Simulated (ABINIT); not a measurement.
**A GW run on ZnSe (Stilleite) in ABINIT, with inputs changed**

A base run on ZnSe (Stilleite), then changed inputs.

Program: ABINIT 10.8.3. Level of theory: PBE and many-body steps on it, plane waves. Results are calculated unless marked as measured.

### 1. Starting point

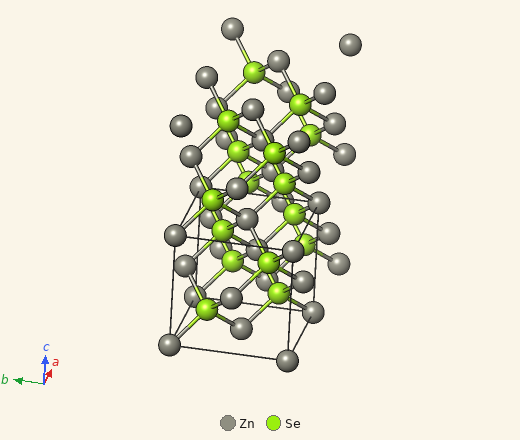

The starting structure, seen from a free direction (zinc grey, selenium green). 2×1×2 cells are drawn. This picture shows the conventional cell, with its axes. Bonds to atoms that aren't drawn are left out. Some periodic images of atoms are drawn too.

The cell and positions come from the Crystallography Open Database and are kept as given unless a step says otherwise.

### 2. Screening, 4×4×4 mesh, 82 bands, screening to 136.1 eV

This step: ABINIT 10.8.3; RPA screening on PBE, plane waves, norm-conserving pseudopotentials.

The RPA dielectric matrix is built and inverted for each q.

run.abi reads:

```
acell 3*1.0 Angstrom
rprim 
  -0.000000000000 2.833800000000 2.833800000000
  2.833800000000 0.000000000000 2.833800000000
  2.833800000000 2.833800000000 -0.000000000000
ntypat 2
znucl 30 34
natom 2
typat 1 2
xred 
  0.000000000000 0.000000000000 0.000000000000
  0.250000000000 0.250000000000 0.250000000000
pp_dirpath "pseudos"
pseudos "Zn.upf, Se.upf"
ecut 48
ngkpt 4 4 4
nshiftk 1
shiftk 0 0 0
kptopt 1
chksymbreak 0
istwfk *1
occopt 1
irdwfk 1
optdriver 3
nband 82
ecuteps 5
inclvkb 2
awtr 1
symchi 1
indata_prefix "in"
outdata_prefix "out"
tmpdata_prefix "tmp"
```

On the command line:

```console
OMP_NUM_THREADS=1 mpirun -n 4 abinit run.abi > log
```

Output:

```text
.Version 10.8.3 of ABINIT. v10.8.2 released Aug 2026.

 Symmetries : space group F-4 3 m (#216); Bravais cF (face-center cubic)
[... echo of the input left out ...]
== DATASET  1 ==================================================================
-   mpi_nproc: 4, omp_nthreads: 1 (-1 if OMP is not activated)

--- !DatasetInfo
iteration_state: {dtset: 1, }
dimensions: {natom: 2, nkpt: 8, mband: 82, nsppol: 1, nspinor: 1, nspden: 1, mpw: 4910, }
cutoff_energies: {ecut:  48.0, pawecutdg:  -1.0, }
electrons: {nelect:   4.40000000E+01, charge:   0.00000000E+00, occopt:   1.00000000E+00, tsmear:   1.00000000E-02, }

 SCREENING: Calculation of the susceptibility and dielectric matrices

 Based on a program developped by R.W. Godby, V. Olevano, G. Onida, and L. Reining.
 Incorporated in ABINIT by V. Olevano, G.-M. Rignanese, and M. Torrent.
.Using double precision arithmetic ; gwpc =  8

[... cell and pseudopotentials left out ...]
--------------------------------------------------------------------------------

 ==== K-mesh for the wavefunctions ====
 Number of points in the irreducible wedge :     8
[... list of points left out ...]
 Together with 24 symmetry operations and time-reversal symmetry
 yields    64 points in the full Brillouin Zone.

 ==== Q-mesh for the screening function ====
 Number of points in the irreducible wedge :     8
[... list of points left out ...]
 Together with 24 symmetry operations and time-reversal symmetry
 yields    64 points in the full Brillouin Zone.

 setmesh: FFT mesh size selected  =    32x   32x   32
          total number of points  =        32768

 vcoul_init : cutoff-mode = AUXILIARY_FUNCTION
 q-points for optical limit:   1
     1)      0.000010    0.000020    0.000030

- screening: taking advantage of time-reversal symmetry
- Maximum band index for partially occupied states nbvw = 22
- Remaining bands to be divided among processors   nbcw = 60
- Number of bands treated by each node ~15

 Number of electrons calculated from density =   44.0000; Expected =   44.0000
 average of density, n =  0.143258
 r_s =    1.1856
 omega_plasma =   36.5103 [eV]

 calculating chi0 at frequencies [eV] :
  1    0.000000E+00    0.000000E+00
  2    0.000000E+00    3.651025E+01

--------------------------------------------------------------------------------
  q-point number  1        q = ( 0.000000, 0.000000, 0.000000) [r.l.u.]
--------------------------------------------------------------------------------
[... chi0 elements left out ...]
 For q-point:  0.000010 0.000020 0.000030
  dielectric constant =  13.4938
  dielectric constant without local fields =  14.4574

  Average fulfillment of the sum rule on Im[epsilon] for q-point    1 :     27.95  [%]
[... wings left out ...]
  q-point number  2        q = ( 0.250000, 0.000000, 0.000000) [r.l.u.]
--------------------------------------------------------------------------------
[... chi0 elements left out ...]
  Average fulfillment of the sum rule on Im[epsilon] for q-point    2 :     33.98  [%]

 [... 6 further q-points ...]
```

The job ended after 36 s (4 MPI ranks of Intel Xeon Platinum 8488C (Sapphire Rapids), shared host; peak memory 1.1 GiB; 2.4 min of CPU time).

This step gave:

```yaml
eps_infinity_with_local_fields_on_this_mesh_along_the_program_s_q_direction: 13.49
the_same_without_local_fields: 14.46
plasma_frequency: 36.51 eV
plane_waves_in_the_screening_matrix: 169
```

Local fields lower ε∞ by 7 %. On a Γ-centred mesh this coarse the value itself is usually too large, while a short band sum pulls it down.

### 3. Base

The self-energy is evaluated for the states that the input lists, and the levels follow from it, in one-shot runs by the linearised quasiparticle equation.

This step: G0W0 on PBE, plane waves, norm-conserving pseudopotentials.

run.abi: that of step 2 with these lines changed.

```diff
@@ -23,8 +23,15 @@
 irdwfk 1
-optdriver 3
+optdriver 4
 nband 82
+gwcalctyp 0
+ecutsigx 48
+symsigma 1
+nkptgw 1
+kptgw 
+  0.0000000000 0.0000000000 0.0000000000
+bdgw 
+  20 26
 ecuteps 5
-inclvkb 2
-awtr 1
-symchi 1
+irdscr 1
+ppmodel 1
 indata_prefix "in"
```

Output:

```text
.Version 10.8.3 of ABINIT. v10.8.2 released Aug 2026.

 Symmetries : space group F-4 3 m (#216); Bravais cF (face-center cubic)
[... echo of the input left out ...]
== DATASET  1 ==================================================================
-   mpi_nproc: 4, omp_nthreads: 1 (-1 if OMP is not activated)

--- !DatasetInfo
iteration_state: {dtset: 1, }
dimensions: {natom: 2, nkpt: 8, mband: 82, nsppol: 1, nspinor: 1, nspden: 1, mpw: 4910, }
cutoff_energies: {ecut:  48.0, pawecutdg:  -1.0, }
electrons: {nelect:   4.40000000E+01, charge:   0.00000000E+00, occopt:   1.00000000E+00, tsmear:   1.00000000E-02, }

 SIGMA: Calculation of the GW corrections

 Based on a program developped by R.W. Godby, V. Olevano, G. Onida, and L. Reining.
 Incorporated in ABINIT by V. Olevano, G.-M. Rignanese, and M. Torrent.
.Using double precision arithmetic ; gwpc =  8

[... cell and pseudopotentials left out ...]
--------------------------------------------------------------------------------

 ==== K-mesh for the wavefunctions ====
 Number of points in the irreducible wedge :     8
[... list of points left out ...]
 Together with 24 symmetry operations and time-reversal symmetry
 yields    64 points in the full Brillouin Zone.

 ==== Q-mesh for screening function ====
 Number of points in the irreducible wedge :     8
[... list of points left out ...]
 Together with 24 symmetry operations and time-reversal symmetry
 yields    64 points in the full Brillouin Zone.

 vcoul_init : cutoff-mode = AUXILIARY_FUNCTION
 q-points for optical limit:   1
     1)      0.000010    0.000020    0.000030
 setmesh: FFT mesh size selected  =    48x   48x   48
          total number of points  =       110592

 Number of electrons calculated from density =   44.0000; Expected =   44.0000
 average of density, n =  0.143258
 r_s =    1.1856
 omega_plasma =   36.5103 [eV]

 === KS Band Gaps ===
  >>>> For spin  1
   Minimum direct gap =   1.2885 [eV], located at k-point      :   0.0000  0.0000  0.0000
   Fundamental gap    =   1.2885 [eV], Top of valence bands at :   0.0000  0.0000  0.0000
                                       Bottom of conduction at :   0.0000  0.0000  0.0000
 SIGMA fundamental parameters:
 PLASMON POLE MODEL  1
 number of plane-waves for SigmaX                 4909
 number of plane-waves for SigmaC and W            169
 number of plane-waves for wavefunctions          4909
 number of bands                                    82
 number of independent spin polarizations            1
 number of spinorial components                      1
 number of k-points in IBZ                           8
 number of q-points in IBZ                           8
 number of symmetry operations                      24
 number of k-points in BZ                           64
 number of q-points in BZ                           64
 number of frequencies for dSigma/dE                 9
 frequency step for dSigma/dE [eV]                0.25
 number of omega for Sigma on real axis              0
 max omega for Sigma on real axis  [eV]           0.00
 zcut for avoiding poles [eV]                     0.10

 EPSILON^-1 parameters (SCR file):
 dimension of the eps^-1 matrix on file            169
 dimension of the eps^-1 matrix used               169
 number of plane-waves for wavefunctions          4909
 number of bands                                    82
 number of q-points in IBZ                           8
 number of frequencies                               2
 number of real frequencies                          1
 number of imag frequencies                          1

 matrix elements of self-energy operator (all in [eV])

 Perturbative Calculation

--- !SelfEnergy_ee
iteration_state: {dtset: 1, }
kpoint     : [   0.000,    0.000,    0.000, ]
spin       : 1
KS_gap     :    1.289
QP_gap     :    2.013
Delta_QP_KS:    0.724
data: !SigmaeeData |
     Band     E0 <VxcDFT>   SigX SigC(E0)      Z dSigC/dE  Sig(E)    E-E0       E
       20   4.164 -17.093 -19.827   2.221   0.799  -0.252 -17.503  -0.410   3.754
       21   4.164 -17.093 -19.827   2.221   0.799  -0.252 -17.503  -0.410   3.754
       22   4.164 -17.093 -19.827   2.221   0.799  -0.252 -17.503  -0.410   3.754
       23   5.453 -12.787  -8.817  -3.585   0.817  -0.225 -12.473   0.314   5.767
       24   9.979 -11.028  -6.246  -4.189   0.814  -0.229 -10.546   0.483  10.461
       25   9.979 -11.028  -6.246  -4.189   0.814  -0.229 -10.546   0.483  10.461
       26   9.979 -11.028  -6.246  -4.189   0.814  -0.229 -10.546   0.483  10.461

== END DATASET(S) ==============================================================
================================================================================

 -outvars: echo values of variables after computation  --------
           etotal      0.0000000000E+00
            nband          82
             nkpt           8
          spgroup         216
 [... the other variables as echoed above ...]

 Calculation completed.
```

Elapsed: 5.4 s, on 4 MPI ranks; peak memory 0.99 GiB; 20 s of CPU time.

This step gave:

* G0W0 gap on the points computed: 2.013 eV
* starting gap on the mesh: 1.288 eV
* k of the valence top: 0, 0, 0
* k of the conduction bottom: 0, 0, 0
* Z at the valence top: 0.799
* Z at the conduction bottom: 0.817
* least direct G0W0 gap on the computed points: 2.013 eV

The gap on the mesh goes from 1.29 eV to 2.01 eV, a correction of +0.72 eV.

### 4. Broadening of the poles

run.abi: that of step 3 with these lines changed.

```diff
@@ -36,2 +36,3 @@
 ppmodel 1
+zcut 0.01 eV
 indata_prefix "in"
```

Output:

```text
.Version 10.8.3 of ABINIT. v10.8.2 released Aug 2026.

 Symmetries : space group F-4 3 m (#216); Bravais cF (face-center cubic)
[... echo of the input left out ...]
== DATASET  1 ==================================================================
-   mpi_nproc: 4, omp_nthreads: 1 (-1 if OMP is not activated)

--- !DatasetInfo
iteration_state: {dtset: 1, }
dimensions: {natom: 2, nkpt: 8, mband: 82, nsppol: 1, nspinor: 1, nspden: 1, mpw: 4910, }
cutoff_energies: {ecut:  48.0, pawecutdg:  -1.0, }
electrons: {nelect:   4.40000000E+01, charge:   0.00000000E+00, occopt:   1.00000000E+00, tsmear:   1.00000000E-02, }

 SIGMA: Calculation of the GW corrections

 Based on a program developped by R.W. Godby, V. Olevano, G. Onida, and L. Reining.
 Incorporated in ABINIT by V. Olevano, G.-M. Rignanese, and M. Torrent.
.Using double precision arithmetic ; gwpc =  8

[... cell and pseudopotentials left out ...]
--------------------------------------------------------------------------------

 ==== K-mesh for the wavefunctions ====
 Number of points in the irreducible wedge :     8
[... list of points left out ...]
 Together with 24 symmetry operations and time-reversal symmetry
 yields    64 points in the full Brillouin Zone.

 ==== Q-mesh for screening function ====
 Number of points in the irreducible wedge :     8
[... list of points left out ...]
 Together with 24 symmetry operations and time-reversal symmetry
 yields    64 points in the full Brillouin Zone.

 vcoul_init : cutoff-mode = AUXILIARY_FUNCTION
 q-points for optical limit:   1
     1)      0.000010    0.000020    0.000030
 setmesh: FFT mesh size selected  =    48x   48x   48
          total number of points  =       110592

 Number of electrons calculated from density =   44.0000; Expected =   44.0000
[...]
number of q-points in BZ                           64
 number of frequencies for dSigma/dE                 9
 frequency step for dSigma/dE [eV]                0.25
 number of omega for Sigma on real axis              0
 max omega for Sigma on real axis  [eV]           0.00
 zcut for avoiding poles [eV]                     0.01

 EPSILON^-1 parameters (SCR file):
 dimension of the eps^-1 matrix on file            169
 dimension of the eps^-1 matrix used               169
 number of plane-waves for wavefunctions          4909
 number of bands                                    82
 number of q-points in IBZ                           8
 number of frequencies                               2
 number of real frequencies                          1
 number of imag frequencies                          1

 matrix elements of self-energy operator (all in [eV])

 Perturbative Calculation

--- !SelfEnergy_ee
iteration_state: {dtset: 1, }
kpoint     : [   0.000,    0.000,    0.000, ]
spin       : 1
KS_gap     :    1.289
QP_gap     :    2.013
Delta_QP_KS:    0.724
data: !SigmaeeData |
     Band     E0 <VxcDFT>   SigX SigC(E0)      Z dSigC/dE  Sig(E)    E-E0       E
       20   4.164 -17.093 -19.827   2.221   0.799  -0.252 -17.503  -0.410   3.754
       21   4.164 -17.093 -19.827   2.221   0.799  -0.252 -17.503  -0.410   3.754
       22   4.164 -17.093 -19.827   2.221   0.799  -0.252 -17.503  -0.410   3.754
       23   5.453 -12.787  -8.817  -3.585   0.817  -0.225 -12.473   0.314   5.767
       24   9.979 -11.028  -6.246  -4.190   0.815  -0.228 -10.546   0.482  10.461
       25   9.979 -11.028  -6.246  -4.190   0.815  -0.228 -10.546   0.482  10.461
       26   9.979 -11.028  -6.246  -4.190   0.815  -0.228 -10.546   0.482  10.461

== END DATASET(S) ==============================================================
================================================================================

 -outvars: echo values of variables after computation  --------
           etotal      0.0000000000E+00
            nband          82
             nkpt           8
          spgroup         216
 [... the other variables as echoed above ...]

 Calculation completed.
```

Elapsed: 6.5 s, on 4 MPI ranks; peak memory 0.81 GiB; 24 s of CPU time.

This step gave:

| Quantity | Value |
| --- | --- |
| G0W0 gap on the points computed | 2.013 eV |
| starting gap on the mesh | 1.288 eV |
| k of the valence top | 0, 0, 0 |
| k of the conduction bottom | 0, 0, 0 |
| Z at the valence top | 0.799 |
| Z at the conduction bottom | 0.817 |
| least direct G0W0 gap on the computed points | 2.013 eV |

Against G0W0 in ABINIT (4×4×4 mesh, 82 bands, screening to 136.1 eV, Godby-Needs plasmon pole), the gap moves by +0.000 eV.

### 5. Smaller part of the screening matrix

run.abi: that of step 4 with these lines changed.

```diff
@@ -33,6 +33,5 @@
   20 26
-ecuteps 5
+ecuteps 2.5
 irdscr 1
 ppmodel 1
-zcut 0.01 eV
 indata_prefix "in"
```

Output:

```text
.Version 10.8.3 of ABINIT. v10.8.2 released Aug 2026.

 Symmetries : space group F-4 3 m (#216); Bravais cF (face-center cubic)
[... echo of the input left out ...]
== DATASET  1 ==================================================================
-   mpi_nproc: 4, omp_nthreads: 1 (-1 if OMP is not activated)

--- !DatasetInfo
iteration_state: {dtset: 1, }
dimensions: {natom: 2, nkpt: 8, mband: 82, nsppol: 1, nspinor: 1, nspden: 1, mpw: 4910, }
cutoff_energies: {ecut:  48.0, pawecutdg:  -1.0, }
electrons: {nelect:   4.40000000E+01, charge:   0.00000000E+00, occopt:   1.00000000E+00, tsmear:   1.00000000E-02, }

 SIGMA: Calculation of the GW corrections

 Based on a program developped by R.W. Godby, V. Olevano, G. Onida, and L. Reining.
 Incorporated in ABINIT by V. Olevano, G.-M. Rignanese, and M. Torrent.
.Using double precision arithmetic ; gwpc =  8

[... cell and pseudopotentials left out ...]
--------------------------------------------------------------------------------

 ==== K-mesh for the wavefunctions ====
 Number of points in the irreducible wedge :     8
[... list of points left out ...]
 Together with 24 symmetry operations and time-reversal symmetry
 yields    64 points in the full Brillouin Zone.

 ==== Q-mesh for screening function ====
 Number of points in the irreducible wedge :     8
[... list of points left out ...]
 Together with 24 symmetry operations and time-reversal symmetry
 yields    64 points in the full Brillouin Zone.

 vcoul_init : cutoff-mode = AUXILIARY_FUNCTION
 q-points for optical limit:   1
     1)      0.000010    0.000020    0.000030
 setmesh: FFT mesh size selected  =    48x   48x   48
          total number of points  =       110592

 Number of electrons calculated from density =   44.0000; Expected =   44.0000
[...]
number of q-points in BZ                           64
 number of frequencies for dSigma/dE                 9
 frequency step for dSigma/dE [eV]                0.25
 number of omega for Sigma on real axis              0
 max omega for Sigma on real axis  [eV]           0.00
 zcut for avoiding poles [eV]                     0.10

 EPSILON^-1 parameters (SCR file):
 dimension of the eps^-1 matrix on file            169
 dimension of the eps^-1 matrix used                59
 number of plane-waves for wavefunctions          4909
 number of bands                                    82
 number of q-points in IBZ                           8
 number of frequencies                               2
 number of real frequencies                          1
 number of imag frequencies                          1

 matrix elements of self-energy operator (all in [eV])

 Perturbative Calculation

--- !SelfEnergy_ee
iteration_state: {dtset: 1, }
kpoint     : [   0.000,    0.000,    0.000, ]
spin       : 1
KS_gap     :    1.289
QP_gap     :    2.003
Delta_QP_KS:    0.714
data: !SigmaeeData |
     Band     E0 <VxcDFT>   SigX SigC(E0)      Z dSigC/dE  Sig(E)    E-E0       E
       20   4.164 -17.093 -19.827   2.252   0.803  -0.245 -17.480  -0.387   3.777
       21   4.164 -17.093 -19.827   2.252   0.803  -0.245 -17.480  -0.387   3.777
       22   4.164 -17.093 -19.827   2.252   0.803  -0.245 -17.480  -0.387   3.777
       23   5.453 -12.787  -8.817  -3.571   0.818  -0.223 -12.461   0.327   5.780
       24   9.979 -11.028  -6.246  -4.190   0.814  -0.228 -10.546   0.482  10.461
       25   9.979 -11.028  -6.246  -4.190   0.814  -0.228 -10.546   0.482  10.461
       26   9.979 -11.028  -6.246  -4.190   0.814  -0.228 -10.546   0.482  10.461

== END DATASET(S) ==============================================================
================================================================================

 -outvars: echo values of variables after computation  --------
           etotal      0.0000000000E+00
            nband          82
             nkpt           8
          spgroup         216
 [... the other variables as echoed above ...]

 Calculation completed.
```

Run time: 5.5 s. Hardware: 4 MPI ranks; peak memory 0.24 GiB; 21 s of CPU time.

This step gave:

```yaml
g0w0_gap_on_the_points_computed: 2.003 eV
starting_gap_on_the_mesh: 1.288 eV
k_of_the_valence_top: 0, 0, 0
k_of_the_conduction_bottom: 0, 0, 0
z_at_the_valence_top: 0.803
z_at_the_conduction_bottom: 0.818
least_direct_g0w0_gap_on_the_computed_points: 2.003 eV
```

[end of part 1 of 2]

[Paths, hosts, dates, memory and timing lines, banners, echoed tables and standing remarks are left out of the program output.]

[Logs are printed without paths, hosts, clocks, repeated set-up lines and the standing remarks that a program may print on its own settings, such as how far it seeks lower states.]

[Runs of the session that timed out or met a known fault of the program may be left out.]

[Hosts, paths, dates, database ids (printed as entryN), source tags and the programs' standing remarks are cut or masked in the printed files.]

[G0W0 gaps are taken among the corrected bands and points alone; a level outside them can change the order at an edge.]

[Where the unnamed code stands beside ABINIT at settings called matched, ABINIT's density can come from a denser mesh and the files from another edition; pairs whose starting gaps differed by over 0.03 eV were left out, so agreement reads better than it is.]
